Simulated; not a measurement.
# Run report: SiH$_{4}$O, geometry relaxation

SiH$_{4}$O, computed with RKS PBE0-D4/def2-TZVP.

Figures and captions count atoms from 1; the log counts them from 0 in places.

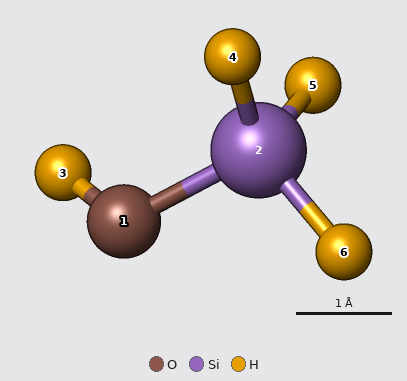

The starting structure (ball-and-stick view, seen at a tilt; atoms are numbered from 1 in the order of the input).

Input file:
```yaml
crystal:
  periodic: [false, false, false]
  atoms:
    - {symbol: O, position_ang: [0.732866, -0.363740, -0.350011]}
    - {symbol: Si, position_ang: [0.425927, -1.072907, -1.836616]}
    - {symbol: H, position_ang: [0.974379, -0.972704, 0.445726]}
    - {symbol: H, position_ang: [-0.932773, -1.661690, -1.859963]}
    - {symbol: H, position_ang: [1.443144, -2.130680, -2.045927]}
    - {symbol: H, position_ang: [0.553208, -0.002078, -2.848377]}
basis:
  gaussian: {orbitals: def2-TZVP}
hamiltonian: {xc: pbe0, dispersion: d4}
relax: {f_tol: 0.005, max_steps: 200}
```

Launch command:
```bash
dft run in.yaml --threads 4 --pin off --events-out ev --progress --plain --max-ram 66560MiB --backend cpu
```

The program's output:
```
Functional definition: PBE0
  name "PBE0"
  cite "Adamo & Barone, J. Chem. Phys. 110, 6158 (1999) doi:10.1063/1.478522"
  cite "Perdew, Burke & Ernzerhof, Phys. Rev. Lett. 77, 3865 (1996) doi:10.1103/PhysRevLett.77.3865"
  parent pbe
  parameter a = 0.25
  parameter kappa = 0.804
  parameter beta = 0.06672455060314922
  exchange = (1 - a)*pbe_x(kappa = kappa, mu = beta*pi^2/3) + a*exact_x
  correlation = pbe_c(beta = beta)
595 factors; their error is unknown
mean field evaluation 1: about -9982.0583 eV, gradient 5.0e1 eV
mean field evaluation 2: about -9973.3241 eV, gradient 8.4e1 eV
mean field evaluation 4: about -9986.0379 eV, gradient 1.2e0 eV
mean field evaluation 8: about -9986.0793 eV, gradient 1.6e-1 eV
mean field -9986.07929585 eV, -366.9816453148 hartree, gradient 4.6e-5 eV, S^2 0.000000; 0 other end points of the search recorded, 0 dependent functions left out
the calculation of the forces begins
reference -9986.07932203 eV, -366.9816462768 hartree; 13, 13 occupied and 79, 79 virtual orbitals, 595 factors
relax step   1: F+E_penalty+E_count = -9986.13222881 eV  Δ(F+E_penalty+E_count) = +0.000e0 eV  max|allowed force component| = 2.527e0 eV/Å  Δτ_max = 0.0000 Å  (23 SCF iters, accepted)
these checks for a lower state are left out or cut short: starts, cluster_reference, orbital_swaps, neighbouring_geometries, increment
595 factors; their error is unknown
mean field evaluation 16: about -9986.1529 eV, gradient 3.8e0 eV
mean field -9986.21773166 eV, -366.9867327369 hartree, gradient 8.4e-6 eV, S^2 0.000000; 0 other end points of the search recorded, 0 dependent functions left out
the calculation of the forces begins
reference -9986.21775749 eV, -366.9867336863 hartree; 13, 13 occupied and 79, 79 virtual orbitals, 595 factors
relax step   2: F+E_penalty+E_count = -9986.27066383 eV  Δ(F+E_penalty+E_count) = -1.384e-1 eV  max|allowed force component| = 7.023e-1 eV/Å  Δτ_max = 0.0496 Å  (27 SCF iters, accepted)
these checks for a lower state are left out or cut short: starts, cluster_reference, orbital_swaps, neighbouring_geometries, increment
595 factors; their error is unknown
mean field -9986.22954178 eV, -366.9871667509 hartree, gradient 9.0e-6 eV, S^2 0.000000; 0 other end points of the search recorded, 0 dependent functions left out
the calculation of the forces begins
reference -9986.22956743 eV, -366.9871676935 hartree; 13, 13 occupied and 79, 79 virtual orbitals, 595 factors
relax step   3: F+E_penalty+E_count = -9986.28252012 eV  Δ(F+E_penalty+E_count) = -1.186e-2 eV  max|allowed force component| = 2.849e-1 eV/Å  Δτ_max = 0.0265 Å  (28 SCF iters, accepted)
these checks for a lower state are left out or cut short: starts, cluster_reference, orbital_swaps, neighbouring_geometries, increment
595 factors; their error is unknown
mean field evaluation 32: about -9986.2328 eV, gradient 1.9e-1 eV
mean field -9986.23289665 eV, -366.9872900401 hartree, gradient 8.0e-6 eV, S^2 0.000000; 0 other end points of the search recorded, 0 dependent functions left out
the calculation of the forces begins
reference -9986.23292232 eV, -366.9872909835 hartree; 13, 13 occupied and 79, 79 virtual orbitals, 595 factors
relax step   4: F+E_penalty+E_count = -9986.28590103 eV  Δ(F+E_penalty+E_count) = -3.381e-3 eV  max|allowed force component| = 3.395e-2 eV/Å  Δτ_max = 0.0736 Å  (26 SCF iters, accepted)
these checks for a lower state are left out or cut short: starts, cluster_reference, orbital_swaps, neighbouring_geometries, increment
595 factors; their error is unknown
mean field -9986.23285354 eV, -366.9872884559 hartree, gradient 8.4e-6 eV, S^2 0.000000; 0 other end points of the search recorded, 0 dependent functions left out
the calculation of the forces begins
reference -9986.23287922 eV, -366.9872893996 hartree; 13, 13 occupied and 79, 79 virtual orbitals, 595 factors
relax step   5: F+E_penalty+E_count = -9986.28584678 eV  Δ(F+E_penalty+E_count) = +5.425e-5 eV  max|allowed force component| = 5.569e-2 eV/Å  Δτ_max = 0.0120 Å  (28 SCF iters, rejected (line search))
these checks for a lower state are left out or cut short: starts, cluster_reference, orbital_swaps, neighbouring_geometries, increment
595 factors; their error is unknown
mean field -9986.23302468 eV, -366.9872947450 hartree, gradient 8.5e-6 eV, S^2 0.000000; 0 other end points of the search recorded, 0 dependent functions left out
the calculation of the forces begins
reference -9986.23305035 eV, -366.9872956886 hartree; 13, 13 occupied and 79, 79 virtual orbitals, 595 factors
relax step   6: F+E_penalty+E_count = -9986.28602574 eV  Δ(F+E_penalty+E_count) = -1.247e-4 eV  max|allowed force component| = 1.460e-2 eV/Å  Δτ_max = 0.0058 Å  (27 SCF iters, accepted)
these checks for a lower state are left out or cut short: starts, cluster_reference, orbital_swaps, neighbouring_geometries, increment
595 factors; their error is unknown
mean field -9986.23326190 eV, -366.9873034629 hartree, gradient 8.4e-6 eV, S^2 0.000000; 0 other end points of the search recorded, 0 dependent functions left out
the calculation of the forces begins
reference -9986.23328760 eV, -366.9873044074 hartree; 13, 13 occupied and 79, 79 virtual orbitals, 595 factors
relax step   7: F+E_penalty+E_count = -9986.28626072 eV  Δ(F+E_penalty+E_count) = -2.350e-4 eV  max|allowed force component| = 2.188e-3 eV/Å  Δτ_max = 0.0233 Å  (26 SCF iters, accepted)
these checks for a lower state are left out or cut short: starts, cluster_reference, orbital_swaps, neighbouring_geometries, increment
595 factors; their error is unknown
mean field evaluation 64: about -9986.2333 eV, gradient 8.4e-6 eV
mean field -9986.23328161 eV, -366.9873041872 hartree, gradient 8.4e-6 eV, S^2 0.000000; 0 other end points of the search recorded, 0 dependent functions left out
the calculation of the forces begins
reference -9986.23330732 eV, -366.9873051321 hartree; 13, 13 occupied and 79, 79 virtual orbitals, 595 factors
relax step   8: F+E_penalty+E_count = -9986.28628004 eV  Δ(F+E_penalty+E_count) = -1.932e-5 eV  max|allowed force component| = 1.297e-2 eV/Å  Δτ_max = 0.0124 Å  (27 SCF iters, accepted)
these checks for a lower state are left out or cut short: starts, cluster_reference, orbital_swaps, neighbouring_geometries, increment
595 factors; their error is unknown
mean field -9986.23319994 eV, -366.9873011860 hartree, gradient 8.5e-6 eV, S^2 0.000000; 0 other end points of the search recorded, 0 dependent functions left out
the calculation of the forces begins
reference -9986.23322565 eV, -366.9873021306 hartree; 13, 13 occupied and 79, 79 virtual orbitals, 595 factors
relax step   9: F+E_penalty+E_count = -9986.28620010 eV  Δ(F+E_penalty+E_count) = +7.994e-5 eV  max|allowed force component| = 4.845e-2 eV/Å  Δτ_max = 0.0027 Å  (28 SCF iters, rejected (line search))
these checks for a lower state are left out or cut short: starts, cluster_reference, orbital_swaps, neighbouring_geometries, increment
595 factors; their error is unknown
mean field -9986.23328643 eV, -366.9873043644 hartree, gradient 7.0e-6 eV, S^2 0.000000; 0 other end points of the search recorded, 0 dependent functions left out
the calculation of the forces begins
reference -9986.23331214 eV, -366.9873053092 hartree; 13, 13 occupied and 79, 79 virtual orbitals, 595 factors
relax step  10: F+E_penalty+E_count = -9986.28628526 eV  Δ(F+E_penalty+E_count) = -5.223e-6 eV  max|allowed force component| = 4.574e-4 eV/Å  Δτ_max = 0.0013 Å  (20 SCF iters, accepted)
```

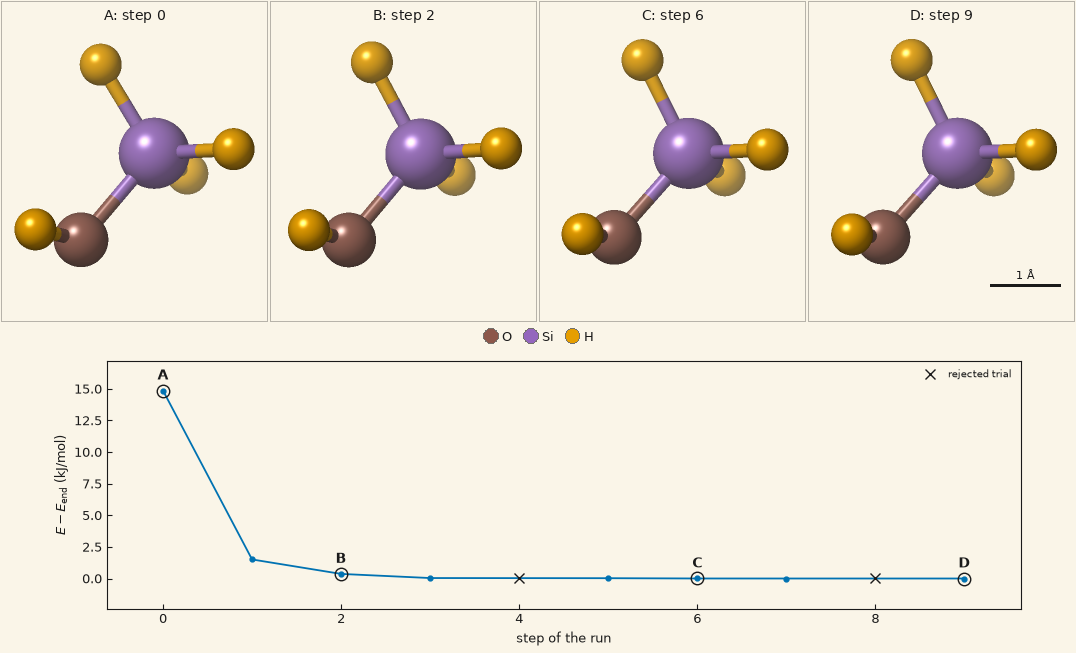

Frames of the relaxation (ball-and-stick view, seen at a tilt) above the curves, on which the letters mark them (the first geometry is step 0 here and step 1 in the log).

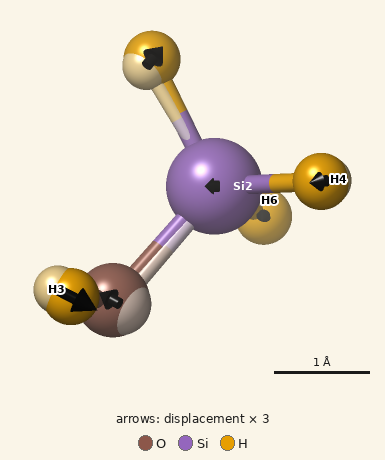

Start (faint) and end (solid) with the displacements as black arrows, magnified 3 times (ball-and-stick view, seen at a tilt). The two geometries are laid on each other by the best rigid fit. Over 9 geometry steps the energy falls by 14.9 kJ/mol. The largest force component goes from 2.5 to 0.00046 eV/Å. The line search rejected the trial steps at points 4, 8 (counted from 0) and went back. The largest move after the best rigid fit is that of H3, 0.16 Å. Largest moves by element: H 0.16 Å, O 0.09 Å, Si 0.05 Å. Among the contacts that change: O1–H3 1.031 → 0.958 Å, O1–Si2 1.675 → 1.648 Å, Si2–H4 1.481 → 1.489 Å. Among the angles that change: O1–Si2–H5 107.6° → 111.7°, H4–Si2–H5 110.1° → 107.9°. (Atoms are counted from 1 in the order of the input.)

```
595 factors; their error is unknown
mean field -9986.23328643 eV, -366.9873043644 hartree, gradient 1.1e-5 eV, S^2 0.000000; 1 other end points of the search recorded, 0 dependent functions left out
the calculation of the forces begins
reference -9986.23331214 eV, -366.9873053092 hartree; 13, 13 occupied and 79, 79 virtual orbitals, 595 factors
Total energy: -9986.28631097 eV, -366.9892529801 hartree
Atom 0 at     0.823865    -0.371194    -0.358264 Å, force    -0.000094    -0.000279     0.000332 eV/Å
Atom 1 at     0.467224    -1.078330    -1.803299 Å, force    -0.000054     0.000259     0.000082 eV/Å
Atom 2 at     0.823208    -0.924683     0.423116 Å, force     0.000122     0.000188    -0.000457 eV/Å
Atom 3 at    -0.896551    -1.675916    -1.800965 Å, force    -0.000033    -0.000171     0.000009 eV/Å
Atom 4 at     1.437715    -2.155372    -2.142600 Å, force    -0.000045    -0.000076     0.000109 eV/Å
Atom 5 at     0.541291     0.001696    -2.813155 Å, force     0.000105     0.000079    -0.000075 eV/Å
Dipole moment:    -0.026339    -0.235534     0.153536 e Å
```

Trajectory as extended XYZ (Å, eV, eV/Å), 10 frames, from step=1 to step=10:
```
6
Properties=species:S:1:pos:R:3:forces:R:3 step=1 energy=-9986.13223
O     0.7329   -0.3637   -0.3500    0.5494  -1.7662   1.7832
Si    0.4259   -1.0729   -1.8366    0.3544   0.2494   1.0970
H     0.9744   -0.9727    0.4457   -0.7703   1.7058  -2.5272
H    -0.9328   -1.6617   -1.8600   -0.0878  -0.0690  -0.1138
H     1.4431   -2.1307   -2.0459   -0.0163  -0.1370  -0.2153
H     0.5532   -0.0021   -2.8484   -0.0293   0.0170  -0.0239
6
Properties=species:S:1:pos:R:3:forces:R:3 step=2 energy=-9986.27066
O     0.7406   -0.3567   -0.3361    0.1292  -0.7023   0.2697
Si    0.4422   -1.0785   -1.8063    0.1068   0.2303   0.4329
H     0.9492   -0.9448    0.4134   -0.2172   0.5116  -0.6954
H    -0.9210   -1.6669   -1.8645   -0.0209  -0.0425   0.0123
H     1.4352   -2.1526   -2.0828   -0.0115  -0.0053  -0.0118
H     0.5506   -0.0044   -2.8188    0.0136   0.0083  -0.0078
6
Properties=species:S:1:pos:R:3:forces:R:3 step=3 energy=-9986.28252
O     0.7487   -0.3606   -0.3400   -0.0427   0.0182  -0.2849
Si    0.4443   -1.0736   -1.8007    0.0454   0.0664   0.1287
H     0.9314   -0.9424    0.3940    0.0170  -0.0932   0.1708
H    -0.9156   -1.6757   -1.8493   -0.0064   0.0113  -0.0038
H     1.4305   -2.1523   -2.0856    0.0059   0.0047  -0.0083
H     0.5575    0.0008   -2.8135   -0.0193  -0.0075  -0.0025
6
Properties=species:S:1:pos:R:3:forces:R:3 step=4 energy=-9986.28590
O     0.7981   -0.3659   -0.3543    0.0105  -0.0053   0.0224
Si    0.4598   -1.0764   -1.8014   -0.0161  -0.0169  -0.0340
H     0.8615   -0.9326    0.4151   -0.0068   0.0097   0.0055
H    -0.9044   -1.6754   -1.8192    0.0193   0.0083   0.0049
H     1.4362   -2.1548   -2.1221   -0.0052   0.0085  -0.0001
H     0.5456    0.0013   -2.8132   -0.0017  -0.0043   0.0013
6
Properties=species:S:1:pos:R:3:forces:R:3 step=5 energy=-9986.28585 accepted=F
O     0.8037   -0.3711   -0.3541   -0.0002   0.0368  -0.0374
Si    0.4605   -1.0766   -1.8036    0.0164  -0.0139   0.0557
H     0.8549   -0.9269    0.4234   -0.0113  -0.0256  -0.0063
H    -0.9011   -1.6758   -1.8181   -0.0225  -0.0018   0.0025
H     1.4341   -2.1538   -2.1281    0.0176  -0.0141  -0.0123
H     0.5446    0.0004   -2.8146    0.0001   0.0186  -0.0022
6
Properties=species:S:1:pos:R:3:forces:R:3 step=6 energy=-9986.28603
O     0.8016   -0.3676   -0.3551    0.0077   0.0000   0.0146
Si    0.4605   -1.0772   -1.8022   -0.0033  -0.0037  -0.0093
H     0.8566   -0.9306    0.4176   -0.0075   0.0046  -0.0029
H    -0.9034   -1.6749   -1.8172    0.0065  -0.0002   0.0028
H     1.4366   -2.1545   -2.1251   -0.0027   0.0006  -0.0040
H     0.5448    0.0011   -2.8132   -0.0007  -0.0012  -0.0012
6
Properties=species:S:1:pos:R:3:forces:R:3 step=7 energy=-9986.28626
O     0.8167   -0.3698   -0.3571    0.0012  -0.0003  -0.0014
Si    0.4650   -1.0779   -1.8029    0.0006   0.0004  -0.0004
H     0.8340   -0.9269    0.4214   -0.0022   0.0001   0.0012
H    -0.8986   -1.6757   -1.8062    0.0004   0.0000   0.0014
H     1.4372   -2.1551   -2.1369    0.0001  -0.0001  -0.0011
H     0.5424    0.0015   -2.8133   -0.0002  -0.0001   0.0004
6
Properties=species:S:1:pos:R:3:forces:R:3 step=8 energy=-9986.28628
O     0.8247   -0.3715   -0.3586    0.0001  -0.0083   0.0120
Si    0.4675   -1.0787   -1.8035   -0.0003   0.0050   0.0032
H     0.8220   -0.9243    0.4236    0.0002   0.0076  -0.0130
H    -0.8965   -1.6755   -1.8005   -0.0004  -0.0032  -0.0002
H     1.4381   -2.1554   -2.1433   -0.0007  -0.0018  -0.0003
H     0.5409    0.0016   -2.8130    0.0011   0.0006  -0.0018
6
Properties=species:S:1:pos:R:3:forces:R:3 step=9 energy=-9986.28620 accepted=F
O     0.8245   -0.3714   -0.3574   -0.0048   0.0379  -0.0484
Si    0.4667   -1.0764   -1.8031    0.0089  -0.0279  -0.0014
H     0.8230   -0.9252    0.4225    0.0002  -0.0308   0.0438
H    -0.8956   -1.6779   -1.8006   -0.0032   0.0136   0.0001
H     1.4359   -2.1550   -2.1420    0.0040   0.0049  -0.0016
H     0.5423    0.0021   -2.8146   -0.0050   0.0023   0.0075
6
Properties=species:S:1:pos:R:3:forces:R:3 step=10 energy=-9986.28629
O     0.8239   -0.3712   -0.3583   -0.0001  -0.0003   0.0003
Si    0.4672   -1.0783   -1.8033   -0.0001   0.0003   0.0001
H     0.8232   -0.9247    0.4231    0.0001   0.0002  -0.0005
H    -0.8966   -1.6759   -1.8010    0.0000  -0.0002   0.0000
H     1.4377   -2.1554   -2.1426    0.0000  -0.0001   0.0001
H     0.5413    0.0017   -2.8132    0.0001   0.0001  -0.0001
```

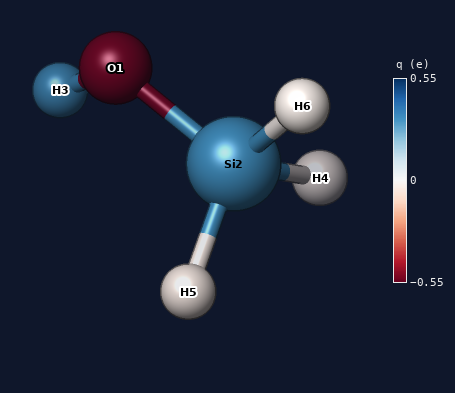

Mulliken charges, as the colour of each atom (ball-and-stick view, seen at a tilt; atoms are numbered from 1 in the order of the input; Mulliken charges depend strongly on the basis). By element: O −0.53, Si +0.33 and H −0.05 to +0.32 e.

Summary:

| quantity | value |
| --- | --- |
| outcome | converged |
| total energy | −9986.2863 eV |
| mean-field energy | −9986.2333 eV |
| dispersion energy | −0.0530 eV |
| SCF solution under orbital rotations | stable |
| largest force (length of the vector) at the end | 0.001 eV/Å |
| dipole moment | 1.36 D |
| hardware | 4 CPU threads, shared host |
| wall time | 4.6 s (CPU time 15 s) |
| peak memory | 0.77 GiB |

Hardware used: 4 threads of AMD EPYC 7R13. The machine was shared, and the program was a development build.
